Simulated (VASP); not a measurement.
**CaSb2 with r2SCAN: from relaxation to properties**

Aim: relax CaSb2 with r2SCAN, compute its properties on that cell and hold them against experiment. The steps: relaxing cell and atoms (r2SCAN), density, ELF and potential (r2SCAN), band structure (r2SCAN), density of states (r2SCAN), zone-centre phonons (r2SCAN), bands along the symmetry lines (r2SCAN + SOC) and total energy, forces and stress (r2SCAN), changed input. The start is a computed cell from the Materials Project.

Method: r2SCAN; plane waves and PAW (Ca_sv, Sb), in the first sound run; inputs show where later runs differ, in VASP 6.6.1.

The experiments to compare with:

For CaSb2, monoclinic (crushed Sb-flux-grown crystals, 300 K), “Superconductivity and Quantum Oscillations in Single Crystals of the Compensated Semimetal CaSb2” (2021, arxiv:2106.06175) gives, by powder XRD: lattice constant a 4.7404 Å [measurement temperature not stated, presumably room temperature]; lattice constant b 4.1796 Å [measurement temperature not stated, presumably room temperature]; lattice constant c 9.0712 Å [measurement temperature not stated, presumably room temperature].

Report form: the programs' logs are mostly left out.

## Step 1: Set-up

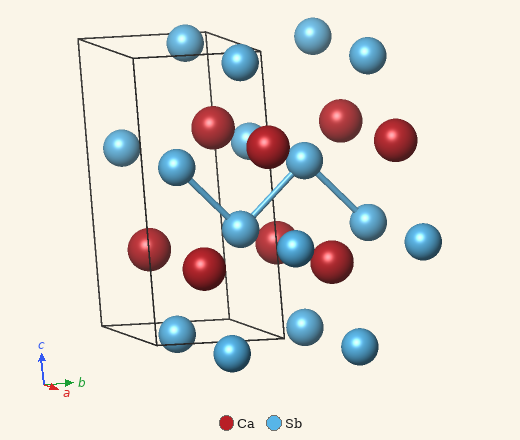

The starting structure, seen slightly off an axis (calcium red, antimony blue). 2×2×1 cells are drawn.

Structure file:

```cif
data_structure
_symmetry_space_group_name_H-M 'P2_1/m'
_symmetry_Int_Tables_number 11
_cell_length_a 4.6967
_cell_length_b 4.2708
_cell_length_c 9.0010
_cell_angle_alpha 90.000
_cell_angle_beta 103.029
_cell_angle_gamma 90.000
_cell_volume 175.90
loop_
_atom_site_label
_atom_site_type_symbol
_atom_site_symmetry_multiplicity
_atom_site_Wyckoff_symbol
_atom_site_fract_x
_atom_site_fract_y
_atom_site_fract_z
_atom_site_occupancy
Ca1 Ca 2 e 0.40929 0.25000 0.28778 1
Sb1 Sb 2 e 0.80039 0.25000 0.01947 1
Sb2 Sb 2 e 0.04999 0.25000 0.61697 1
```

## Step 2: Relaxing cell and atoms (r2SCAN)

Properties are meant for the cell that this level of theory prefers, so cell and atoms are relaxed first (ISIF = 3) until forces and stress are small; EDIFFG sets the threshold. r2SCAN adds the kinetic-energy density, costs more than a GGA and is run with LASPH.

Contents of INCAR:

```
SYSTEM = CaSb2
PREC = Accurate
ENCUT = 400
EDIFF = 1E-06
NELM = 100
ISMEAR = 0
SIGMA = 0.05
LREAL = .FALSE.
ALGO = Normal
METAGGA = R2SCAN
LASPH = .TRUE.
NBANDS = 26
LORBIT = 11
LWAVE = .FALSE.
LCHARG = .FALSE.
KPAR = 4
IBRION = 2
NSW = 60
ISIF = 3
EDIFFG = -0.01
```

Contents of POSCAR:

```
CaSb2
1.0
    4.6967320623      0.0000000000      0.0000000000
    0.0000000000      4.2708039100      0.0000000000
   -2.0292980619      0.0000000000      8.7693030101
Ca Sb
2 4
Direct
    0.4092876500      0.2500000000      0.2877824600
    0.5907123500      0.7500000000      0.7122175400
    0.8003916700      0.2500000000      0.0194731400
    0.1996083300      0.7500000000      0.9805268600
    0.0499896000      0.2500000000      0.6169717100
    0.9500104000      0.7500000000      0.3830282900
```

Contents of KPOINTS:

```
Automatic mesh
0
Gamma
5 5 3
0 0 0
```

PAW data sets: Ca_sv and Sb (PBE family, release 64).

Run with:

```console
> mpirun -np 4 vasp_std
```

Run time: 29 min. Hardware: 4 MPI ranks of AMD EPYC 7R43, shared host; peak memory 1 GiB.

The k-mesh is coarse for a metal. The PAW data sets were made with PBE, which is usual practice but a small mismatch for other functionals. The run keeps the 4 symmetry operations of its start, so it cannot find a distortion of lower symmetry.

The steps of the relaxation (22 of 44):

```csv
step,energy less that of the first step (eV),largest force (eV/Å),pressure (GPa),volume (Å³)
1,0.0000,0.0527,-0.04,175.90
3,-0.0011,0.0225,0.09,175.57
5,-0.0014,0.0203,-0.04,176.05
7,-0.0016,0.0169,-0.02,175.98
9,-0.0018,0.0303,0.00,175.88
11,-0.0023,0.0281,0.00,175.67
13,-0.0028,0.0326,0.00,175.58
15,-0.0062,0.0947,-0.01,175.19
17,-0.0072,0.1120,-0.01,175.00
19,-0.0073,0.1173,-0.01,174.92
21,-0.0077,0.1254,0.03,174.67
24,-0.0093,0.1107,0.05,174.77
26,-0.0131,0.0681,0.20,174.82
28,-0.0143,0.0709,0.16,175.23
30,-0.0165,0.0673,-0.20,176.94
32,-0.0189,0.0488,-0.04,176.66
34,-0.0196,0.0374,0.01,176.50
36,-0.0201,0.0442,0.05,176.31
38,-0.0211,0.0515,-0.14,176.96
40,-0.0218,0.0260,0.02,176.51
42,-0.0220,0.0226,0.02,176.52
44,-0.0222,0.0084,0.01,176.64
```

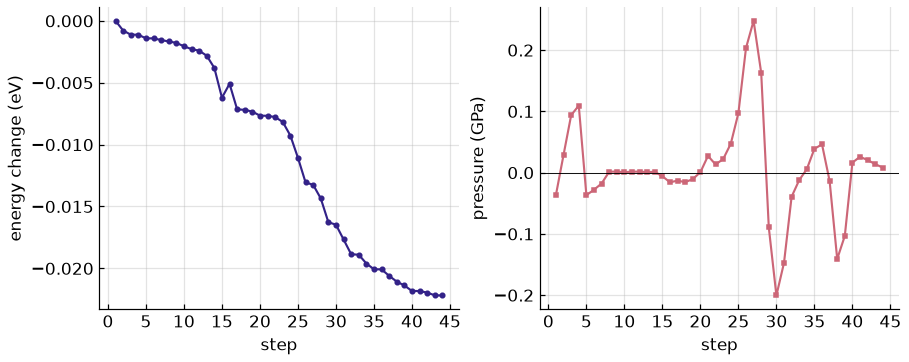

Energy and pressure along the relaxation.

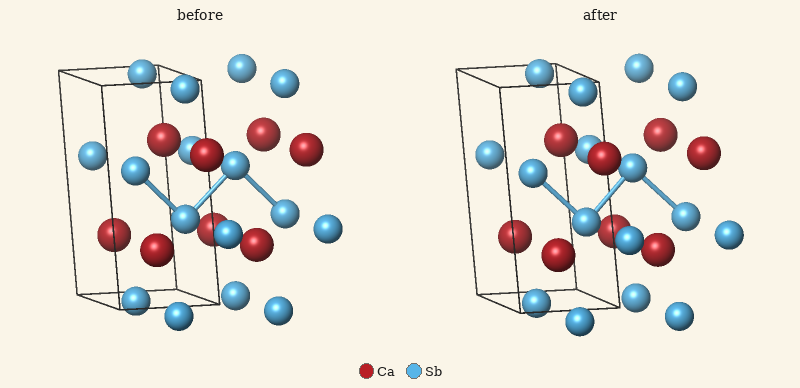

Before and after, at one scale.

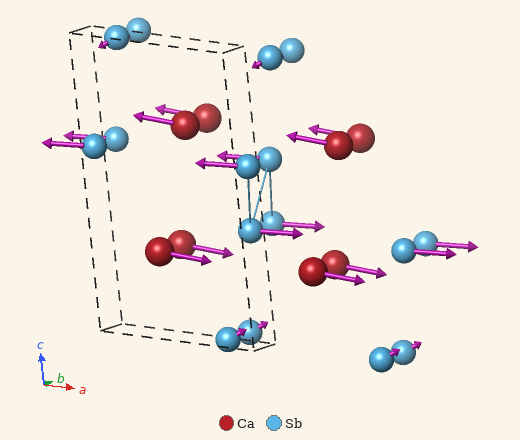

Displacements in the relaxation, exaggerated, measured against the changing cell; the longest in the cell stands for 0.16 Å. 2×2×1 cells are drawn.

```csv
cell as run,before,after,change
a (Å),4.697,4.743,+1.0 %
b (Å),4.271,4.266,-0.1 %
c (Å),9.001,9.085,+0.9 %
β (°),103.03,106.11,+3.0 %
volume (Å³/atom),29.32,29.44,+0.4 %
```

The atoms that moved most (Å, as changes of fractional coordinates times the final cell):

```csv
atom,dx,dy,dz,length
Sb5,-0.157,0.000,-0.010,0.157
Sb6,0.157,0.000,0.010,0.157
Ca1,0.152,0.000,-0.009,0.152
Ca2,-0.152,0.000,0.009,0.152
Sb4,-0.033,0.000,-0.024,0.041
Sb3,0.033,0.000,0.024,0.041
```

Final coordinates:

```cif
data_structure
_symmetry_space_group_name_H-M 'P 1'
_symmetry_Int_Tables_number 1
_cell_length_a 4.7434
_cell_length_b 4.2663
_cell_length_c 9.0852
_cell_angle_alpha 90.000
_cell_angle_beta 106.107
_cell_angle_gamma 90.000
_cell_volume 176.64
loop_
_atom_site_label
_atom_site_type_symbol
_atom_site_fract_x
_atom_site_fract_y
_atom_site_fract_z
_atom_site_occupancy
Ca1 Ca 0.44109 0.25000 0.28717 1
Ca2 Ca 0.55891 0.75000 0.71283 1
Sb3 Sb 0.80871 0.25000 0.02233 1
Sb4 Sb 0.19129 0.75000 0.97767 1
Sb5 Sb 0.01610 0.25000 0.61540 1
Sb6 Sb 0.98390 0.75000 0.38460 1
```

Numbers from this step:

```yaml
electrons: 40
bands: 26
irreducible_k_points: 24
symmetry_operations: 4
free_energy_toten: -121.1578 eV
fermi_energy: 6.330 eV
pressure: 0.008093 GPa
metallic: yes
scf_cycles_over_all_ionic_steps: 271
```

It ends with a largest force of 0.008 eV/Å and a pressure of 0.01 GPa.

## Step 3: Density, ELF and potential (r2SCAN)

The relaxed cell gets a fresh self-consistent run, on a basis set for its own volume, to fix the density and to check the remaining stress.

INCAR: that of step 2 with these lines changed.

```diff
@@ -14,7 +14,5 @@
 LWAVE = .FALSE.
-LCHARG = .FALSE.
-KPAR = 4
-IBRION = 2
-NSW = 60
-ISIF = 3
-EDIFFG = -0.01
+LCHARG = .TRUE.
+ISIF = 2
+LELF = .TRUE.
+LVHAR = .TRUE.
```

Contents of POSCAR:

```
CaSb2
1.0
    4.7416837771      0.0000000000     -0.1263469933
    0.0000000000      4.2663206452      0.0000000000
   -2.2870997100      0.0000000000      8.7926201213
Ca Sb
2 4
Direct
    0.4410885557      0.2500000000      0.2871665724
    0.5589114443      0.7500000000      0.7128334276
    0.8087143576      0.2500000000      0.0223305380
    0.1912856424      0.7500000000      0.9776694620
    0.0160952902      0.2500000000      0.6154024184
    0.9839047098      0.7500000000      0.3845975816
```

KPOINTS is that of step 2.

Run with:

```console
> mpirun -np 4 vasp_std
```

The job ended after 78 s (4 MPI ranks; peak memory 0.6 GiB).

This step gave:

```
SCF cycles          : 13
bands               : 28
free energy (TOTEN) : -121.1581 eV
pressure            : 0.01161 GPa
```

Valence electrons inside each PAW sphere by angular momentum. Sphere charges, by row:

```csv
atom,s (e),p (e),d (e),tot (e)
Ca1,2.024,5.841,0.243,8.108
Ca2,2.024,5.841,0.243,8.108
Sb3,1.164,1.235,0.028,2.427
Sb4,1.164,1.235,0.028,2.427
Sb5,1.156,1.268,0.025,2.449
Sb6,1.156,1.268,0.025,2.449
```

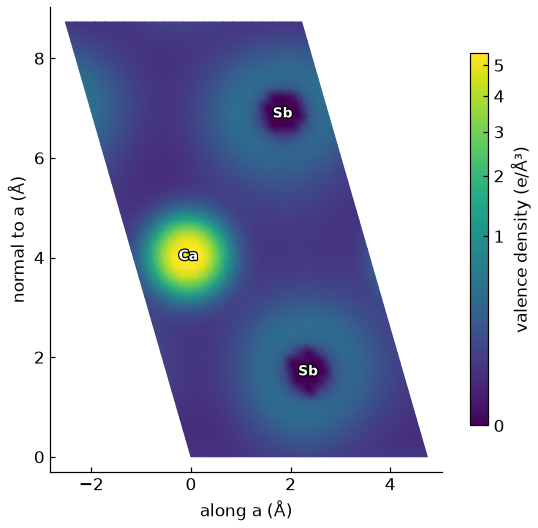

Valence density in the ac plane at fractional y = 0.250, with atoms of Ca and Sb within 0.2 Å of it. It is the smooth field of the valence electrons, not physical close to the nuclei. The map starts off the cell's origin, so that atoms lie inside it. The colour scale is stretched toward low values.

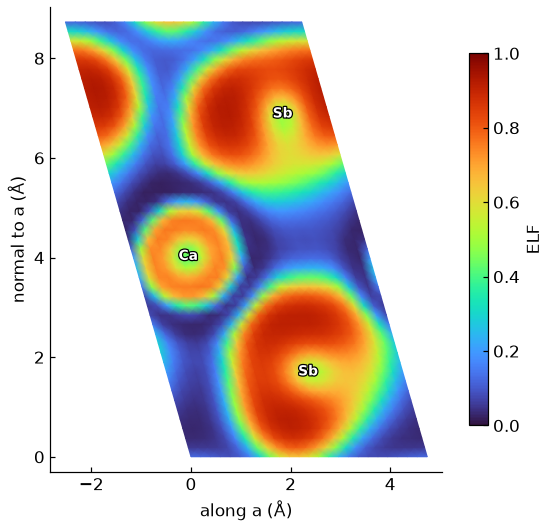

ELF in the ac plane at fractional y = 0.250, with atoms of Ca and Sb within 0.2 Å of it. It is the smooth field of the valence electrons, not physical close to the nuclei. The map starts off the cell's origin, so that atoms lie inside it.

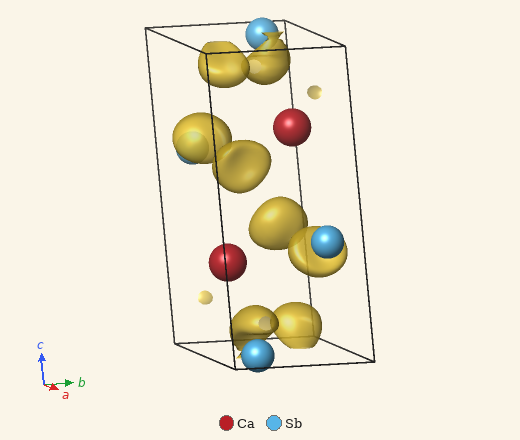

Surface of ELF = 0.85.

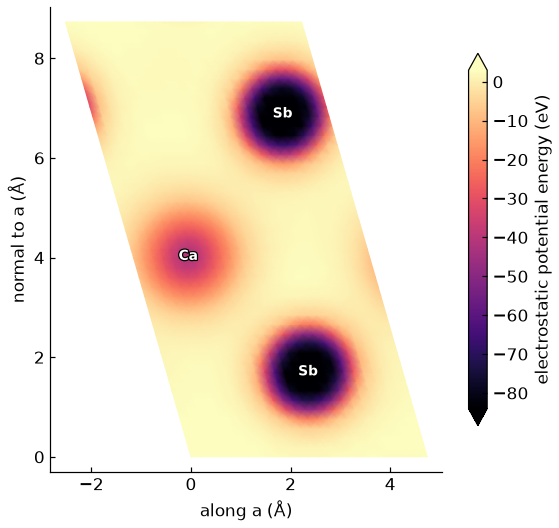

Electrostatic potential energy in the ac plane at fractional y = 0.250, with atoms of Ca and Sb within 0.2 Å of it. With pseudopotentials it is smooth inside the atoms' cores, unlike the true potential. The map starts off the cell's origin, so that atoms lie inside it.

In this run the pressure is 0.01 GPa, small enough to go on.

## Step 4: Band structure (r2SCAN)

The mesh alone shows little of the dispersion and can miss band extrema, so KPOINTS_OPT adds a path through the symmetry points after the self-consistent cycle.

INCAR: that of step 3 with these lines changed.

```diff
@@ -11,8 +11,6 @@
 LASPH = .TRUE.
-NBANDS = 26
+NBANDS = 36
 LORBIT = 11
 LWAVE = .FALSE.
-LCHARG = .TRUE.
-ISIF = 2
-LELF = .TRUE.
-LVHAR = .TRUE.
+LCHARG = .FALSE.
+KPAR = 4
```

POSCAR is that of step 3.

KPOINTS is that of step 3.

Contents of KPOINTS_OPT:

```
Line mode
16
Line-mode
Reciprocal
  0.00000000   0.00000000   0.00000000 GAMMA
  0.00000000   0.00000000  -0.50000000 Y

  0.00000000   0.00000000  -0.50000000 Y
 -0.46323089   0.00000000  -0.25385197 H

 -0.46323089   0.00000000  -0.25385197 H
 -0.50000000   0.00000000   0.00000000 C

 -0.50000000   0.00000000   0.00000000 C
 -0.50000000  -0.50000000   0.00000000 E

 -0.50000000  -0.50000000   0.00000000 E
 -0.53676911  -0.50000000   0.25385197 M1

 -0.53676911  -0.50000000   0.25385197 M1
 -0.50000000  -0.50000000   0.50000000 A

 -0.50000000  -0.50000000   0.50000000 A
 -0.50000000   0.00000000   0.50000000 X

 -0.50000000   0.00000000   0.50000000 X
 -0.53676911   0.00000000   0.25385197 H1

 -0.46323089  -0.50000000  -0.25385197 M
  0.00000000  -0.50000000  -0.50000000 D

  0.00000000  -0.50000000  -0.50000000 D
  0.00000000  -0.50000000   0.00000000 Z

  0.00000000   0.00000000  -0.50000000 Y
  0.00000000  -0.50000000  -0.50000000 D
```

Run with:

```console
> mpirun -np 4 vasp_std
```

It took 7.4 min on 4 MPI ranks; peak memory 1.1 GiB.

Spin-orbit coupling is off here; with elements this heavy it splits and shifts levels by tenths of an eV or more.

Numbers from this step:

- bands: 36
- pressure: 0.01472 GPa

Electronic bands along the path, in eV, zero at the Fermi level; # counts the bands kept:

```csv
point,#7,#8,#9,#10,#11,#12,#13,#14
Γ,-2.71,-2.53,-0.87,-0.10,0.34,1.01,1.02,1.82
Y,-2.69,-1.18,-1.12,-0.49,0.74,0.88,1.31,1.65
H,-2.09,-1.79,-1.01,-0.09,0.08,0.37,0.78,0.86
C,-2.51,-1.90,-0.70,-0.39,-0.23,0.76,0.76,1.01
E,-2.87,-2.87,-1.86,-1.86,0.89,0.89,2.00,2.00
M1,-2.99,-2.99,-2.06,-2.06,0.99,0.99,2.54,2.54
A,-3.12,-3.12,-2.25,-2.25,1.28,1.28,2.76,2.76
X,-1.91,-1.72,-1.27,0.02,0.40,0.42,0.46,0.51
H1,-2.09,-1.79,-1.01,-0.09,0.08,0.37,0.78,0.86
jump to M,-2.99,-2.99,-2.06,-2.06,0.99,0.99,2.54,2.54
D,-2.16,-2.16,-1.91,-1.91,-0.01,-0.01,1.95,1.95
Z,-1.81,-1.81,-1.35,-1.35,-0.01,-0.01,0.23,0.23
jump to Y,-2.69,-1.18,-1.12,-0.49,0.74,0.88,1.31,1.65
D,-2.16,-2.16,-1.91,-1.91,-0.01,-0.01,1.95,1.95
```

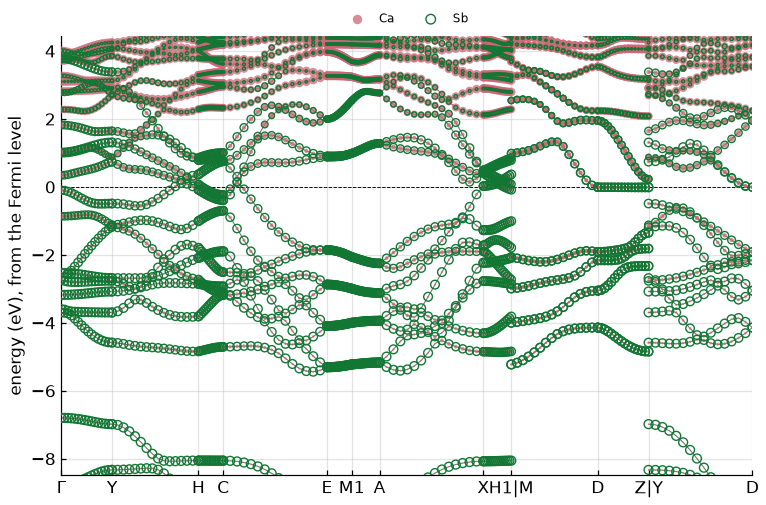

Electronic bands along the path; dots are coloured as in the legend, and their area grows with the weight.

There is no gap at this level.

## Step 5: Density of states (r2SCAN)

A density of states needs more k-points than a total energy; ISMEAR = -5 takes tetrahedra, and LORBIT projects the states on the PAW spheres. The mesh is finer than in the run before.

INCAR: that of step 4 with these lines changed.

```diff
@@ -5,3 +5,3 @@
 NELM = 100
-ISMEAR = 0
+ISMEAR = -5
 SIGMA = 0.05
@@ -16 +16,2 @@
 KPAR = 4
+NEDOS = 2001
```

POSCAR is that of step 4.

Contents of KPOINTS:

```
Automatic mesh
0
Gamma
7 8 4
0 0 0
```

Run with:

```console
> mpirun -np 4 vasp_std
```

Run time: 5 min. Hardware: 4 MPI ranks; peak memory 1.5 GiB; 20 min of CPU time.

With tetrahedra the forces and stress of a metal are not exact derivatives of the energy.

Numbers from this step:

| Quantity | Value |
| --- | --- |
| SCF cycles | 14 |
| irreducible k-points | 75 |
| free energy (TOTEN) | -121.1372 eV |
| Fermi energy | 6.269 eV |
| pressure | 0.04708 GPa |
| DOS at the Fermi level | 0.1076 states/eV/cell |

The density of states has structure finer than the step of the table below, so its rows give means over 1 eV, whole bins alone (the curve runs from -12.0 to 2.90 eV). Peaks (eV: height): total -2.9: 4.90, -2.2: 4.59, 0.9: 4.70, 2.4: 7.22; Sb p -4.5: 1.06, -2.9: 1.53, -2.2: 1.42, 0.9: 1.18; Ca d 1.3: 0.523, 2.4: 2.02; Sb s -11.3: 1.44, -9.0: 1.66, -8.6: 1.61, -8.1: 1.31; Ca s -4.6: 0.0717, 1.0: 0.0379, 2.4: 0.0972.

States under -12.0 eV and over 2.9 eV are left out. Table of density of states by energy, zero at the Fermi level; means over each step; values in states/eV/cell:

```csv
energy (eV),total,Sb p,Ca d,Sb s,Ca s
-11,2.09,0.0486,0.00384,1.06,0.00314
-10,1.18,0.0321,0.00355,0.621,9.7e-4
-9,2.29,0.0580,0.00846,1.25,0.00242
-8,1.16,0.0322,0.00429,0.657,0.00166
-7,0.199,0.00556,7.6e-4,0.121,7.6e-5
-6,0,0,0,0,0
-5,1.81,0.510,0.0151,0.0324,0.0233
-4,3.28,0.948,0.0330,0.0859,0.0297
-3,4.00,1.24,0.0801,0.0993,0.0169
-2,4.18,1.29,0.169,0.113,0.0128
-1,2.31,0.706,0.141,0.0508,0.00512
0,1.29,0.347,0.108,0.0577,0.00570
1,4.26,1.05,0.449,0.171,0.0302
2,3.61,0.564,0.739,0.106,0.0521
```

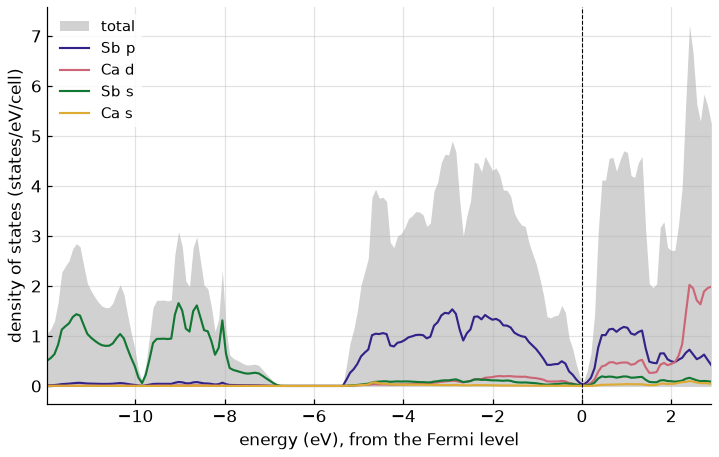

Density of states, plotted against energy.

Force by atom:

```csv
atom,x (eV/Å),y (eV/Å),z (eV/Å),size
Ca1,0.0129,0.0000,-0.0241,0.0273
Ca2,-0.0129,0.0000,0.0241,0.0273
Sb3,-0.0373,0.0000,-0.0698,0.0792
Sb4,0.0373,0.0000,0.0698,0.0792
Sb5,0.0219,0.0000,-0.0352,0.0414
Sb6,-0.0219,0.0000,0.0352,0.0414
```

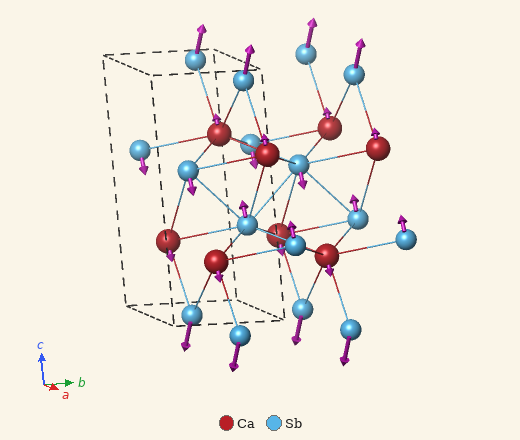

Force as arrows, the longest 0.0792 eV/Å. 2×2×1 cells are drawn.

The finer mesh and the other smearing move the Fermi level by -0.06 eV from the 5×5×3 run, one measure of the sampling error in the zero of the bands above. Of the states within 0.3 eV of the Fermi level, the largest shares in the PAW spheres are Sb p 28 % and Ca d 8 %. The rest lies in smaller channels or between the spheres.

[end of part 1 of 2]

[Lines on the potential files, build, host, timing and source positions are cut from VASP's logs without a mark.]

[Logs are printed without paths, hosts, clocks, repeated set-up lines and the standing remarks that a program may print on its own settings, such as how far it seeks lower states.]

[Hosts, paths, dates, database ids (printed as entryN), source tags and the programs' standing remarks are cut or masked in the printed files.]

[A measured line is paired with the nearest computed mode of its activity, which favours agreement.]

[In band tables of VASP the shares of atoms and orbitals are scaled to a sum of 1 inside the atoms' spheres.]
